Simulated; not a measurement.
# HfS2 (P-3m1): modes against uniaxial strain along c, part 3 of 3

Aim: how do the optical modes of HfS2 (P-3m1) shift and split under this strain?

DFT PBE+D3(BJ), scalar-relativistic, plane waves, PAW; PAW set soft_1.

So far, mean high-frequency dielectric constant: step 4 (modes at rest) 9.04; step 6 (strain 4 %) 8.56.

## (7) A member of the series: uniaxial strain of -4 % along c

The cell takes a uniaxial strain of -4 % along c. The strained length and the angles are held, while the rest of the cell and the atoms relax.

input.yaml

```yaml
crystal:
  lattice:
    - [3.6126109461, 0.0, 0.0]
    - [-1.806305473, 3.1286128533, 0.0]
    - [0.0, 0.0, 5.537390049]
  atoms:
    - { symbol: S, position: [0.6666666672, 0.3333333328, 0.7415755551] }
    - { symbol: S, position: [0.3333333328, 0.6666666672, 0.2584244449] }
    - { symbol: Hf, position: [0.0, 0.0, 0.0] }
kpoints:
  mp_grid: { grid: [12, 12, 8] }
hamiltonian:
  xc: pbe
  dispersion: d3bj
  pseudopotentials: { kind: paw, paw: { folder: soft_1 } }
scf:
  occupations: { method: gaussian, width: 0.02 }
output:
  forces: true
  stress: true
  eigenvalues: true
relax:
  adjacent_minimum: "off"
  f_tol: 0.001
  max_steps: 60
  cell: { stress_tol: 0.01, fix: [c, angles] }
```

Launch:

```
> dft run input.yaml --threads 4 --pin off --max-ram 10240MiB --backend cpu --events-out ev --progress --plain --runs-dir out
```

Numbers of over 12 decimals in the logs are rounded to 6 here.

Output:

```text
[...]
Crystal: 3 atoms, lattice volume = 62.586 Å³
Basis set: ecut = 420 eV, 1195 PW (Γ), exchange–correlation on 50×50×80 points (8 copies of the dense FFT grid, shifted against one another)
Bands: 23, of which v1, the nominal top of the filled ones, is band 19 counted from 1 (18 counted from 0)
Symmetry: 4 space group operations
k-points: 320 of 1152
[...]
--- Relaxed structure (4 steps of the walk, 3 accepted, 1 SCFs on fresh bases) ---
[...]
cell:  # Å, volume = 62.7102 Å³
    - [3.616189, -2.889611308525849e-11, 0]
    - [-1.808094, 3.131711, 0]
    - [0, 0, 5.537390049]
  atoms:
    - { symbol: S, position: [0.666667, 0.333333, 0.739757] }
    - { symbol: S, position: [0.333333, 0.666667, 0.260243] }
    - { symbol: Hf, position: [0, 0, 0.0] }
[key lines of the parts left out:]
SCF converged after 7 iterations
Free energy (F): -17531.990365 eV
Fermi energy:    10.204004 eV
P = ⅓ Tr σ = 0.7610 GPa (7.610 kbar)
```

It took 28 s on 4 threads of Arm Neoverse V2, shared host; peak memory 0.65 GiB; 1.8 min of CPU time.

The steps of the relaxation:

| step | energy less that of the first step (eV) | largest force component (eV/Å) | pressure (GPa) | volume (Å³) |
| --- | --- | --- | --- | --- |
| 1 | 0.0000 | 0.1566 | 1.60 | 62.59 |
| 2 | 0.0015 | 0.2025 | 0.15 | 62.44 |
| 3 | -0.0019 | 0.0000 | 0.77 | 62.70 |
| 4 | -0.0019 | 0.0000 | 0.76 | 62.71 |
| 5* | -0.0019 | 0.0000 | 0.76 | 62.71 |

Relaxation steps marked * repeat the geometry before them on a plane-wave basis chosen anew for their cell, so energy and pressure can jump there. Relaxation step 2 was tried and not accepted.

| conventional cell, symmetrised | before | after | change |
| --- | --- | --- | --- |
| a (Å) | 3.613 | 3.616 | +0.1 % |
| b (Å) | 3.613 | 3.616 | +0.1 % |
| c (Å) | 5.537 | 5.537 | +0.0 % |
| volume (Å³/atom) | 20.86 | 20.90 | +0.2 % |

The atoms that moved most (Å, as changes of fractional coordinates times the final cell):

| atom | dx | dy | dz | length |
| --- | --- | --- | --- | --- |
| S2 | 0.000 | 0.000 | 0.010 | 0.010 |
| S1 | 0.000 | 0.000 | -0.010 | 0.010 |

Final coordinates:

```xyz
3
Lattice="3.6162 0.0000 0.0000 -1.8081 3.1317 0.0000 0.0000 0.0000 5.5374" Properties=species:S:1:pos:R:3 pbc="T T T"
S     1.8081    1.0439    4.0963
S     0.0000    2.0878    1.4411
Hf    0.0000    0.0000    0.0000
```

Numbers from this step:

```yaml
pressure: 0.7610 GPa
gap_on_the_k_mesh: 0.6435 eV
volume_per_atom: 20.90 Å³
```

The largest force component left is 0.027 meV/Å.

## (8) Zone-centre modes of the member: uniaxial strain of -4 % along c

The zone-centre modes follow for uniaxial strain of -4 % along c, with the response to a field.

input.yaml, the sections that differ from step 7:

```yaml
crystal:
  lattice:
    - [3.6161886017, 0.0, 0.0]
    - [-1.8080943008, 3.131711194, 0.0]
    - [0.0, 0.0, 5.537390049]
  atoms:
    - { symbol: S, position: [0.6666666668, 0.3333333332, 0.7397567714] }
    - { symbol: S, position: [0.3333333332, 0.6666666668, 0.2602432286] }
    - { symbol: Hf, position: [0.0, 0.0, 0.0] }
scf:
  occupations: { method: fixed }
output:
  eigenvalues: true
phonons:
  method: dfpt
  dielectric: true
  rigid_motions: translations
# kpoints, hamiltonian: as in step 7
# relax: removed
```

Output:

```text
[...]
Crystal: 3 atoms, lattice volume = 62.710 Å³
Basis set: ecut = 420 eV, 1195 PW (Γ), exchange–correlation on 50×50×80 points (8 copies of the dense FFT grid, shifted against one another)
Bands: 23, of which v1, the nominal top of the filled ones, is band 19 counted from 1 (18 counted from 0)
Symmetry: 12 space group operations
k-points: 320 of 1152 (irreducible under 2 space group operations, time reversal used)
[...]
optical modes at Γ + LO–TO along q̂ = [1.0000, 0.0000, 0.0000]:
      ω (cm⁻¹)  modes    IR ((D/Å)²/amu)
[...]
optical modes at Γ + LO–TO along q̂ = [0.0000, 1.0000, 0.0000]:
      ω (cm⁻¹)  modes    IR ((D/Å)²/amu)
[...]
optical modes at Γ + LO–TO along q̂ = [0.0000, 0.0000, 1.0000]:
      ω (cm⁻¹)  modes    IR ((D/Å)²/amu)
        156.93      2            43.5647
        262.72      2             0.0000
        320.67      1             2.2631
        337.64      1             0.0000
[key lines of the parts left out:]
SCF converged after 12 iterations
Free energy (F): -17531.990365 eV
Fermi energy:    9.882592 eV
```

Run time: 2.2 min. Hardware: 4 threads; peak memory 1.9 GiB; 8.6 min of CPU time.

This step gave:

```
sum-rule residual before enforcement                    : 8.11e-5 eV/Å²
miss of the charge sum rule                             : 0.002762 e
estimated error of the dielectric tensor                : 0.03543
estimated error of the Born charges                     : 0.04129 e
highest optical mode at the zone centre (no LO-TO term) : 337.6 cm⁻¹
lowest optical zone-centre mode                         : 156.9 cm⁻¹
mean high-frequency dielectric constant                 : 9.517
largest Born charge (third of the trace)                : 5.166 e
mean static dielectric constant                         : 29.85
top of the zone-centre spectrum with the field          : 337.6 cm⁻¹
```

Without the LO-TO term. Patterns of degenerate modes are one choice out of their space. The modes at Γ (shares of kinetic energy by element, %):

| mode | frequency (cm⁻¹) | symmetry | S % | Hf % |
| --- | --- | --- | --- | --- |
| 1 | 0.0 | acoustic | 26 | 74 |
| 2 | 0.0 | acoustic | 26 | 74 |
| 3 | 0.0 | acoustic | 26 | 74 |
| 4 | 156.9 | Eu | 74 | 26 |
| 5 | 156.9 | Eu | 74 | 26 |
| 6 | 262.7 | Eg | 100 | 0 |
| 7 | 262.7 | Eg | 100 | 0 |
| 8 | 301.8 | A2u | 74 | 26 |
| 9 | 337.6 | A1g | 100 | 0 |

Transverse modes. Infrared lines, with heights relative to the strongest:

| position (cm⁻¹) | label | relative intensity |
| --- | --- | --- |
| 157 | Eu | 100 |
| 263 | Eg | 0.0 |
| 302 | A2u | 5.2 |
| 338 | A1g | 0.0 |

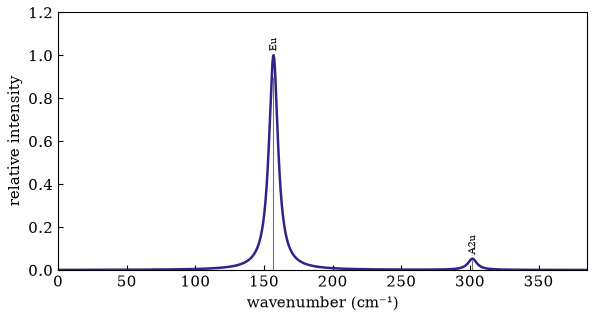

The infrared spectrum, broadened with Lorentzians of width 8 cm⁻¹; bars mark the lines.

Without the LO-TO term the lowest optical mode is real, 157 cm⁻¹, and the highest lies at 337.6 cm⁻¹.

Between step 4 and this run (strain -4 %) the value for the mean high-frequency dielectric constant moves from 9.04 to 9.52 (+5 %).

## (9) All members side by side

The members are set side by side, also those not shown above.

Stress is positive in compression; energies are extrapolated to zero smearing, and E0 is that at rest; the axis is the direction of the strain; the edges not held and the atoms are relaxed in each cell. State of the crystal along the series:

| strain (%) | stress along the axis (GPa) | free strain along a (%) | free strain along b (%) | E - E0 (meV/atom) | gap on mesh (eV) | ε∞ along the axis | ε∞ across the axis, mean | ε0 along the axis | ε0 across the axis, mean | largest Born charge in size, a third of the trace (e) | top mode with the field, highest of q along x, y and z (cm⁻¹) |
| --- | --- | --- | --- | --- | --- | --- | --- | --- | --- | --- | --- |
| -4 | 2.283 | 0.2915 | 0.2915 | 5.64 | 0.6435 | 6.556 | 11 | 7.401 | 41.08 | 5.166 | 337.6 |
| -3 | 1.598 | 0.1923 | 0.1923 | 3.018 | 0.6912 | 6.373 | 10.92 | 7.178 | 41.43 | 5.158 | 335.8 |
| -2 | 0.9907 | 0.1148 | 0.1148 | 1.273 | 0.742 | 6.183 | 10.84 | 6.949 | 41.73 | 5.149 | 334.1 |
| -1 | 0.4597 | 0.05111 | 0.05111 | 0.3022 | 0.795 | 5.99 | 10.75 | 6.717 | 41.98 | 5.139 | 332.5 |
| 0 | 3.38e-4 | 0 | 0 | 0 | 0.8493 | 5.798 | 10.67 | 6.487 | 42.17 | 5.129 | 331 |
| 1 | -0.3914 | -0.04242 | -0.04242 | 0.2714 | 0.9041 | 5.609 | 10.58 | 6.262 | 42.3 | 5.119 | 329.7 |
| 2 | -0.7218 | -0.07529 | -0.07529 | 1.03 | 0.9478 | 5.424 | 10.49 | 6.04 | 42.36 | 5.107 | 328.5 |
| 3 | -0.9967 | -0.1002 | -0.1002 | 2.195 | 0.992 | 5.245 | 10.4 | 5.827 | 42.37 | 5.096 | 327.5 |
| 4 | -1.222 | -0.1181 | -0.1181 | 3.697 | 1.009 | 5.071 | 10.31 | 5.621 | 42.31 | 5.084 | 326.5 |

Without the LO-TO term; optical modes are counted from below at rest and tracked from member to member by their patterns, and modes that stay within 0.3 cm⁻¹ of each other stand once; labels, where given, are those at rest; the edges not held and the atoms are relaxed in each cell. Optical modes along the series:

| strain (%) | optical mode 1 Eu (cm⁻¹) | optical mode 2 Eg (cm⁻¹) | optical mode 3 A2u (cm⁻¹) | optical mode 4 A1g (cm⁻¹) |
| --- | --- | --- | --- | --- |
| -4 | 156.9 | 262.7 | 301.8 | 337.6 |
| -3 | 155.3 | 261.1 | 302.6 | 335.8 |
| -2 | 153.8 | 259.6 | 303.3 | 334.1 |
| -1 | 152.4 | 258.3 | 303.9 | 332.5 |
| 0 | 151.2 | 257.2 | 304.5 | 331 |
| 1 | 150.1 | 256.2 | 305 | 329.7 |
| 2 | 149.2 | 255.3 | 305.4 | 328.5 |
| 3 | 148.3 | 254.5 | 305.9 | 327.5 |
| 4 | 147.7 | 253.9 | 306.3 | 326.5 |

Value and slope at zero strain of a cubic (a lower polynomial where under five rows exist) through the rows within 2 % of rest. Slopes at rest:

| mode | frequency (cm⁻¹) | shift per percent of strain (cm⁻¹) | shift per GPa of compressive stress (cm⁻¹) |
| --- | --- | --- | --- |
| optical mode 1 Eu | 151.2 | -1.15 | 2.72 |
| optical mode 2 Eg | 257.2 | -1.08 | 2.54 |
| optical mode 3 A2u | 304.5 | 0.51 | -1.2 |
| optical mode 4 A1g | 331 | -1.38 | 3.26 |

## (10) What came out

```json
{"members": "9", "highest optical mode at the zone centre (no LO-TO term), at rest": "331.0 cm⁻¹", "Young’s modulus along c": "42.5 GPa", "optical mode 1 Eu, shift per percent": "-1.15 cm⁻¹", "optical mode 2 Eg, shift per percent": "-1.08 cm⁻¹", "optical mode 3 A2u, shift per percent": "0.51 cm⁻¹", "optical mode 4 A1g, shift per percent": "-1.38 cm⁻¹"}
```

The stress changes by 0.42 GPa for each percent, a Young’s modulus of 42 GPa along c. For each percent the free edge responds with -0.05 %. The fastest shift in the table of slopes is -1.4 cm⁻¹ for each percent (optical mode 4 A1g), or 3.3 cm⁻¹ for each GPa of compressive stress. For small strain, the measured shift of a line that Raman or infrared light can see, divided by its slope, estimates the stress, if the state of stress is of this kind. For infrared-active modes these slopes hold for the transverse lines; longitudinal ones carry the field and shift otherwise. These are harmonic frequencies at zero temperature: anharmonic shifts, linewidths and thermal expansion are left out. Spin-orbit coupling is left out, which can matter for the heavy elements here. In the phonons the program holds the C6 weights of the dispersion term fixed, leaving out their change with coordination. Only the zone centre was solved, so an instability at another wavevector cannot show here.

[Logs are printed without paths, hosts, clocks, repeated set-up lines and the standing remarks that a program may print on its own settings, such as how far it seeks lower states.]

[Hosts, paths, dates, database ids (printed as entryN), source tags and the programs' standing remarks are cut or masked in the printed files.]
